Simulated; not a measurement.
**Run report: AlSbPH₅O₂, molecular dynamics (part 1 of 2)**

- system: AlSbPH₅O₂, SMILES [OH][SbH][Al]([OH])[PH2]
- method: RKS PBE/def2-SVP

The geometry comes from this level: PBE0-D4/def2-TZVP.

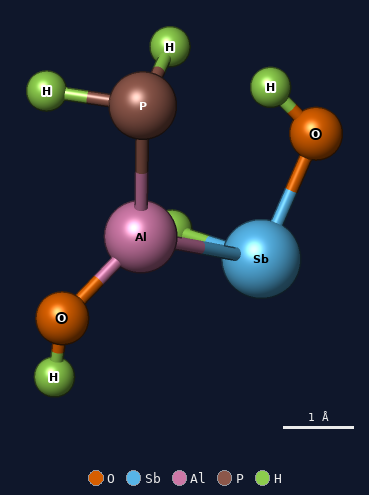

Fig. 1: The input geometry (ball-and-stick view, seen at a tilt). Sticks mark near contacts. Bond lengths as drawn: Al–O 1.70 Å, Al–P 2.33 Å, Al–Sb 2.68 Å, H–O 0.96 Å, H–P 1.42 Å, H–Sb 1.73 Å and O–Sb 1.98 Å.

## Input
```yaml
crystal:
  periodic: [false, false, false]
  atoms:
    - {symbol: O, position_ang: [-2.212373, 0.998510, 1.130695]}
    - {symbol: Sb, position_ang: [-1.807459, -0.940627, 1.022308]}
    - {symbol: Al, position_ang: [0.298577, -0.651013, -0.615732]}
    - {symbol: O, position_ang: [1.257830, -1.951343, -1.134235]}
    - {symbol: P, position_ang: [0.857853, 1.413718, -1.536955]}
    - {symbol: H, position_ang: [-1.417984, 1.537138, 1.166824]}
    - {symbol: H, position_ang: [-0.671278, -1.001493, 2.320778]}
    - {symbol: H, position_ang: [1.136047, -2.864826, -0.883062]}
    - {symbol: H, position_ang: [0.440737, 2.128734, -0.379971]}
    - {symbol: H, position_ang: [2.201151, 1.280102, -1.087552]}
basis:
  gaussian: {orbitals: def2-SVP}
hamiltonian: {xc: {name: PBE}}
md: {timestep: 1 fs, n_steps: 20, ensemble: nvt_langevin, temperature: 300, initial_velocities: maxwell_boltzmann, friction: 0.01, seed: 197}
```

Hardware: 4 threads of Arm Neoverse V1, 23 GiB of memory available, shared host.

Launch command:
```bash
dft run in.yaml --threads 4 --pin off --events-out ev --progress --plain --max-ram 10444MiB
```

## Output
```
Functional definition: PBE
  name "PBE"
  cite "Perdew, Burke & Ernzerhof, Phys. Rev. Lett. 77, 3865 (1996) doi:10.1103/PhysRevLett.77.3865"
  parent pbe
  parameter kappa = 0.804
  parameter beta = 0.06672455060314922
  exchange = pbe_x(kappa = kappa, mu = beta*pi^2/3)
  correlation = pbe_c(beta = beta)
1292 factors; their error is unknown
mean field evaluation 1: about -26567.0390 eV, gradient 8.2e1 eV
mean field evaluation 2: about -26375.4660 eV, gradient 2.5e2 eV
mean field evaluation 4: about -26578.0593 eV, gradient 2.6e1 eV
mean field evaluation 8: about -26579.7922 eV, gradient 3.2e-1 eV
mean field evaluation 16: about -26579.7570 eV, gradient 2.4e-4 eV
mean field -26579.75695259 eV, -976.7880516012 hartree, gradient 4.8e-5 eV, S^2 0.000000; 0 other end points of the search recorded, 0 dependent functions left out
the calculation of the forces begins
reference -26579.75699237 eV, -976.7880530631 hartree; 36, 36 occupied and 79, 79 virtual orbitals, 1292 factors
md step     0: t =     0.00 fs  T =   270.0 K  F+E_penalty+E_count = -26579.75695259 eV  E_kin = 0.349002 eV  (29 SCF iters)
these checks for a lower state are left out or cut short: starts, cluster_reference, orbital_swaps, neighbouring_geometries, increment
1292 factors; their error is unknown
mean field -26579.76236249 eV, -976.7882504114 hartree, gradient 2.6e-5 eV, S^2 0.000000; 0 other end points of the search recorded, 0 dependent functions left out
[... from here on the field's lines of each further geometry are left out, up to the last ...]
md step     1: t =     1.00 fs  T =   245.9 K  F+E_penalty+E_count = -26579.76236249 eV  E_kin = 0.317791 eV  (30 SCF iters)
md step     2: t =     2.00 fs  T =   274.0 K  F+E_penalty+E_count = -26579.76885777 eV  E_kin = 0.354143 eV  (30 SCF iters)
md step     3: t =     3.00 fs  T =   231.8 K  F+E_penalty+E_count = -26579.75752005 eV  E_kin = 0.299573 eV  (31 SCF iters)
md step     4: t =     4.00 fs  T =   203.2 K  F+E_penalty+E_count = -26579.73070639 eV  E_kin = 0.262710 eV  (31 SCF iters)
md step     5: t =     5.00 fs  T =   183.1 K  F+E_penalty+E_count = -26579.70843583 eV  E_kin = 0.236714 eV  (31 SCF iters)
md step     6: t =     6.00 fs  T =   174.4 K  F+E_penalty+E_count = -26579.70578897 eV  E_kin = 0.225418 eV  (31 SCF iters)
md step     7: t =     7.00 fs  T =   200.9 K  F+E_penalty+E_count = -26579.71640925 eV  E_kin = 0.259694 eV  (31 SCF iters)
md step     8: t =     8.00 fs  T =   205.3 K  F+E_penalty+E_count = -26579.71229067 eV  E_kin = 0.265336 eV  (31 SCF iters)
md step     9: t =     9.00 fs  T =   198.4 K  F+E_penalty+E_count = -26579.69527702 eV  E_kin = 0.256477 eV  (31 SCF iters)
md step    10: t =    10.00 fs  T =   210.1 K  F+E_penalty+E_count = -26579.69991182 eV  E_kin = 0.271565 eV  (31 SCF iters)
md step    11: t =    11.00 fs  T =   204.7 K  F+E_penalty+E_count = -26579.71610457 eV  E_kin = 0.264633 eV  (30 SCF iters)
md step    12: t =    12.00 fs  T =   194.8 K  F+E_penalty+E_count = -26579.71242952 eV  E_kin = 0.251814 eV  (30 SCF iters)
md step    13: t =    13.00 fs  T =   176.0 K  F+E_penalty+E_count = -26579.69857364 eV  E_kin = 0.227514 eV  (31 SCF iters)
md step    14: t =    14.00 fs  T =   177.5 K  F+E_penalty+E_count = -26579.70221468 eV  E_kin = 0.229421 eV  (31 SCF iters)
md step    15: t =    15.00 fs  T =   198.2 K  F+E_penalty+E_count = -26579.70867143 eV  E_kin = 0.256131 eV  (31 SCF iters)
md step    16: t =    16.00 fs  T =   190.9 K  F+E_penalty+E_count = -26579.68871806 eV  E_kin = 0.246804 eV  (31 SCF iters)
md step    17: t =    17.00 fs  T =   167.2 K  F+E_penalty+E_count = -26579.65151580 eV  E_kin = 0.216149 eV  (30 SCF iters)
md step    18: t =    18.00 fs  T =   180.0 K  F+E_penalty+E_count = -26579.63593024 eV  E_kin = 0.232630 eV  (31 SCF iters)
md step    19: t =    19.00 fs  T =   179.5 K  F+E_penalty+E_count = -26579.64628079 eV  E_kin = 0.231997 eV  (31 SCF iters)
the calculation of the forces begins
reference -26579.65114016 eV, -976.7841630664 hartree; 36, 36 occupied and 79, 79 virtual orbitals, 1292 factors
1292 factors; their error is unknown
mean field evaluation 192: about -26579.6867 eV, gradient 3.8e-2 eV
mean field -26579.65110005 eV, -976.7841615922 hartree, gradient 1.3e-5 eV, S^2 0.000000; 1 other end points of the search recorded, 0 dependent functions left out
the calculation of the forces begins
reference -26579.65114016 eV, -976.7841630664 hartree; 36, 36 occupied and 79, 79 virtual orbitals, 1292 factors
md step    20: t =    20.00 fs  T =   185.6 K  F+E_penalty+E_count = -26579.65110005 eV  E_kin = 0.239951 eV  (31 SCF iters)
```

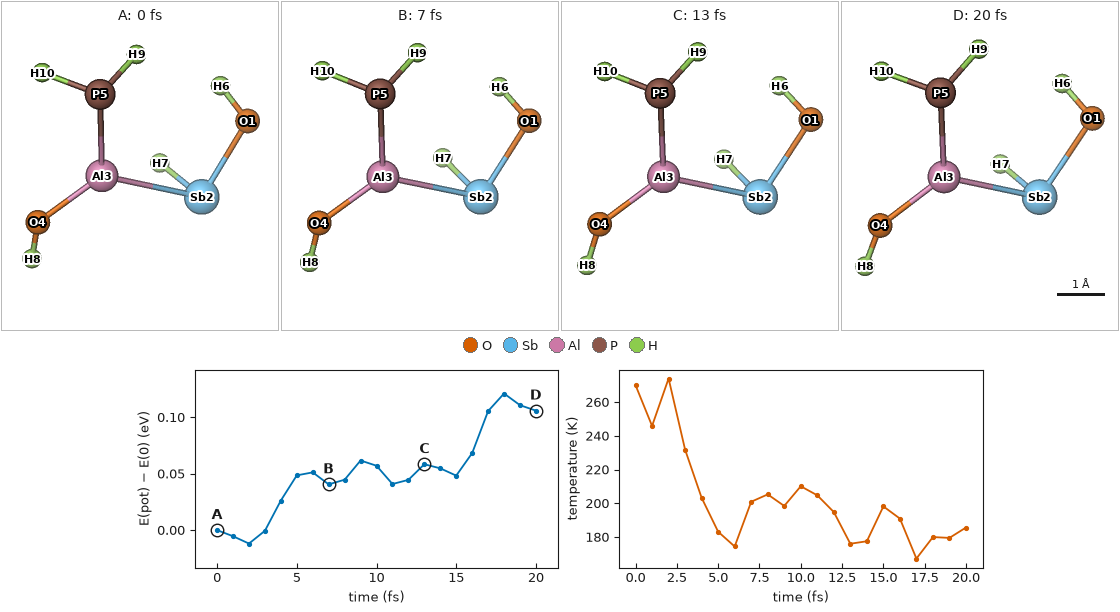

Fig. 2: Frames of the molecular dynamics (ball-and-stick, seen at a tilt) above the curves, on which the letters mark them. The trajectory kept here has 21 frames over 20 fs. The temperature starts at 270 K, ranges from 167 to 274 K and averages 188 K over the second half. The potential energy ends 0.106 eV above its first value. After an unweighted best fit of the last frame on the first, the root-mean-square displacement is 0.12 Å, and H8 has moved furthest (0.25 Å).

```
Total energy: -26579.65114016 eV, -976.7841630664 hartree
Atom 0 at    -2.317481     1.052983     1.201015 Å, force     0.756477    -0.621751    -0.032400 eV/Å
Atom 1 at    -1.769644    -0.971538     1.015601 Å, force    -1.449404     0.510647     0.133568 eV/Å
Atom 2 at     0.238617    -0.636537    -0.586400 Å, force     0.808240     0.085373    -0.382649 eV/Å
Atom 3 at     1.200278    -1.990001    -1.049252 Å, force    -0.023057     0.030323    -0.148509 eV/Å
Atom 4 at     0.822280     1.499776    -1.501011 Å, force     0.352437    -0.225849     0.156608 eV/Å
Atom 5 at    -1.464389     1.517315     1.381259 Å, force    -0.408589    -0.077252    -0.079126 eV/Å
Atom 6 at    -0.689607    -1.041611     2.333977 Å, force     0.429155    -0.015480     0.427335 eV/Å
Atom 7 at     1.236095    -2.961623    -1.107898 Å, force    -0.147178     0.515630     0.120717 eV/Å
Atom 8 at     0.380667     2.306590    -0.373768 Å, force     0.058122    -0.294958    -0.097019 eV/Å
Atom 9 at     2.192711     1.344687    -1.007453 Å, force    -0.376204     0.093318    -0.098525 eV/Å
Dipole moment:     0.345406    -0.499732     0.082170 e Å
```

## Trajectory as extended XYZ (Å, eV, eV/Å), 21 frames, from step=0 to step=20
```
10
Properties=species:S:1:pos:R:3:forces:R:3 step=0 time_fs=0.0 energy=-26579.75695 temperature=270.0
O    -2.2124    0.9985    1.1307   -0.9527   0.6179  -0.0099
Sb   -1.8075   -0.9406    1.0223   -0.1455  -0.9426  -0.2009
Al    0.2986   -0.6510   -0.6157   -0.3960   0.3855   0.2971
O     1.2578   -1.9513   -1.1342    0.5147   0.1493  -0.4380
P     0.8579    1.4137   -1.5370   -0.1641   0.0279  -0.6110
H    -1.4180    1.5371    1.1668    0.6678   0.4120   0.0357
H    -0.6713   -1.0015    2.3208    0.2758  -0.0876   0.2934
H     1.1360   -2.8648   -0.8831   -0.0535  -0.7389   0.1601
H     0.4407    2.1287   -0.3800   -0.1230   0.2024   0.3322
H     2.2012    1.2801   -1.0876    0.3765  -0.0259   0.1412
10
Properties=species:S:1:pos:R:3:forces:R:3 step=1 time_fs=1.0 energy=-26579.76236 temperature=245.9
O    -2.2182    0.9958    1.1348   -0.6626   0.8136  -0.0163
Sb   -1.8047   -0.9414    1.0202   -0.1418  -0.9530  -0.0846
Al    0.2958   -0.6534   -0.6131   -0.4075   0.5495   0.2937
O     1.2534   -1.9496   -1.1272    0.5945   0.1848  -0.5047
P     0.8547    1.4183   -1.5374   -0.0095   0.0461  -0.3687
H    -1.4151    1.5335    1.1703    0.3720   0.2311   0.0215
H    -0.6775   -0.9870    2.3349    0.2329  -0.1065   0.2199
H     1.1411   -2.8666   -0.8951   -0.0633  -0.8677   0.1855
H     0.4317    2.1330   -0.3719   -0.0906   0.1167   0.1919
H     2.2028    1.2849   -1.0683    0.1759  -0.0145   0.0619
10
Properties=species:S:1:pos:R:3:forces:R:3 step=2 time_fs=2.0 energy=-26579.76886 temperature=274.0
O    -2.2242    0.9934    1.1386   -0.2271   1.0872  -0.0210
Sb   -1.8020   -0.9424    1.0182   -0.1287  -0.9520   0.0599
Al    0.2920   -0.6554   -0.6103   -0.3966   0.6744   0.2813
O     1.2497   -1.9479   -1.1212    0.5935  -0.3782  -0.4183
P     0.8519    1.4231   -1.5377    0.1605   0.0706  -0.1052
H    -1.4073    1.5297    1.1735   -0.0681  -0.0341   0.0023
H    -0.6826   -0.9695    2.3508    0.1753  -0.1298   0.1239
H     1.1471   -2.8793   -0.9050   -0.0104  -0.3602   0.0658
H     0.4226    2.1396   -0.3639   -0.0516   0.0229   0.0399
H     2.2062    1.2894   -1.0480   -0.0469  -0.0008  -0.0287
10
Properties=species:S:1:pos:R:3:forces:R:3 step=3 time_fs=3.0 energy=-26579.75752 temperature=231.8
O    -2.2304    0.9920    1.1420    0.1396   1.2797  -0.0317
Sb   -1.7993   -0.9435    1.0163   -0.1022  -0.9296   0.2394
Al    0.2877   -0.6571   -0.6078   -0.3718   0.7746   0.2682
O     1.2466   -1.9464   -1.1155    0.5652  -1.2437  -0.2823
P     0.8496    1.4276   -1.5379    0.3186   0.1002   0.1493
H    -1.4004    1.5252    1.1765   -0.4335  -0.2390  -0.0126
H    -0.6865   -0.9520    2.3701    0.0954  -0.1542  -0.0055
H     1.1516   -2.8987   -0.9141    0.0579   0.4716  -0.0983
H     0.4156    2.1480   -0.3562   -0.0154  -0.0694  -0.1066
H     2.2103    1.2936   -1.0284   -0.2539   0.0098  -0.1200
10
Properties=species:S:1:pos:R:3:forces:R:3 step=4 time_fs=4.0 energy=-26579.73071 temperature=203.2
O    -2.2366    0.9920    1.1454    0.2823   1.2751  -0.0508
Sb   -1.7969   -0.9447    1.0149   -0.0656  -0.8760   0.4414
Al    0.2836   -0.6583   -0.6059   -0.3412   0.8562   0.2558
O     1.2434   -1.9455   -1.1104    0.5484  -1.9416  -0.1994
P     0.8482    1.4318   -1.5378    0.4622   0.1165   0.3600
H    -1.3987    1.5188    1.1804   -0.5607  -0.2840  -0.0172
H    -0.6882   -0.9384    2.3923   -0.0046  -0.1735  -0.1635
H     1.1537   -2.9166   -0.9244    0.1018   1.1499  -0.2022
H     0.4120    2.1562   -0.3500    0.0053  -0.1407  -0.2176
H     2.2138    1.2959   -1.0089   -0.4278   0.0179  -0.2067
10
Properties=species:S:1:pos:R:3:forces:R:3 step=5 time_fs=5.0 energy=-26579.70844 temperature=183.1
O    -2.2430    0.9932    1.1491    0.1787   1.0746  -0.0791
Sb   -1.7947   -0.9461    1.0142   -0.0419  -0.8004   0.6354
Al    0.2794   -0.6588   -0.6044   -0.2861   0.9004   0.2328
O     1.2403   -1.9456   -1.1058    0.5403  -2.2434  -0.1841
P     0.8473    1.4360   -1.5374    0.5471   0.1317   0.5249
H    -1.4029    1.5092    1.1845   -0.4283  -0.1608  -0.0097
H    -0.6893   -0.9285    2.4150   -0.1010  -0.1875  -0.3194
H     1.1577   -2.9276   -0.9365    0.1075   1.4648  -0.2219
H     0.4112    2.1635   -0.3438    0.0157  -0.1974  -0.3077
H     2.2147    1.2986   -0.9924   -0.5319   0.0179  -0.2713
10
Properties=species:S:1:pos:R:3:forces:R:3 step=6 time_fs=6.0 energy=-26579.70579 temperature=174.4
O    -2.2493    0.9955    1.1529   -0.0838   0.7547  -0.1130
Sb   -1.7926   -0.9476    1.0138   -0.0427  -0.7060   0.8048
Al    0.2751   -0.6590   -0.6030   -0.1893   0.8926   0.1877
O     1.2377   -1.9475   -1.1017    0.5257  -1.9802  -0.2289
P     0.8461    1.4398   -1.5369    0.5517   0.1456   0.6310
H    -1.4110    1.4991    1.1908   -0.1277   0.0573   0.0054
H    -0.6911   -0.9216    2.4362   -0.1794  -0.1972  -0.4537
H     1.1635   -2.9277   -0.9506    0.0749   1.2644  -0.1567
H     0.4110    2.1698   -0.3387    0.0190  -0.2401  -0.3763
H     2.2114    1.3029   -0.9813   -0.5485   0.0089  -0.3003
```

Timing: the run behind this (10 atoms in its input) needed 31 s (wall time) on 4 threads of Arm Neoverse V1. The machine was shared, and the program was a development build.
